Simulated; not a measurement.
# Knight shift of Ti: the part of the electron spins

Titanium (Ti) in the hexagonal space group P6₃/mmc. In a metal the field turns over some spins near the Fermi level, and their density at a nucleus adds to the field there. This was computed with PBE, by applying a field of 300 T to the spins on a 21 × 21 × 12 k-mesh and dividing the contact field by it.

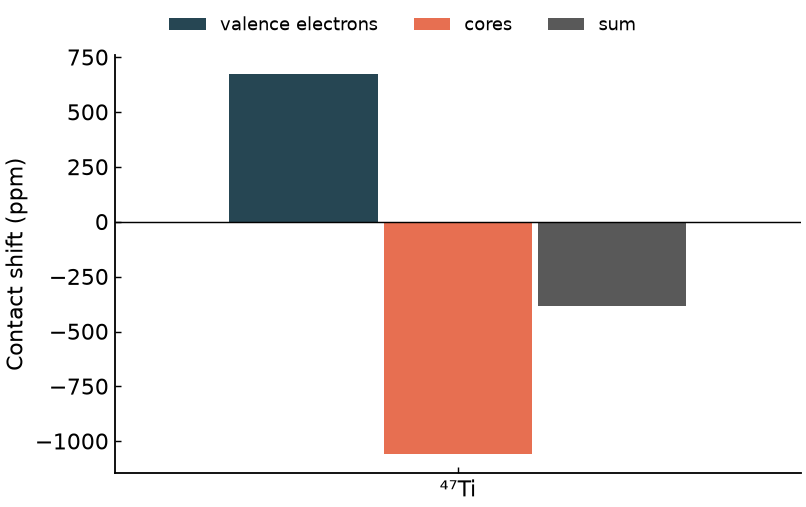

⁴⁷Ti has a contact shift of −385 ppm. On Ti the polarised cores give a negative part, which outweighs the positive one of the valence electrons, as is usual where d electrons carry the spin. The orbital shift, which can be large in transition metals, isn't computed here. In a cell of 0.96 times the volume the shift of Ti comes to −322 ppm.

Wall times in the study that this comes from, which may hold more runs than are used here (PBE, spin-polarised, Ti, 2 atoms, k-mesh 21×21×12, cutoff 420 eV), all on 2 threads of Arm Neoverse N1, overloaded host:

| run | wall time |
| --- | --- |
| SCF, fields at the nuclei and DOS | 2.2 min |
| SCF and fields at the nuclei | 1.7 min |
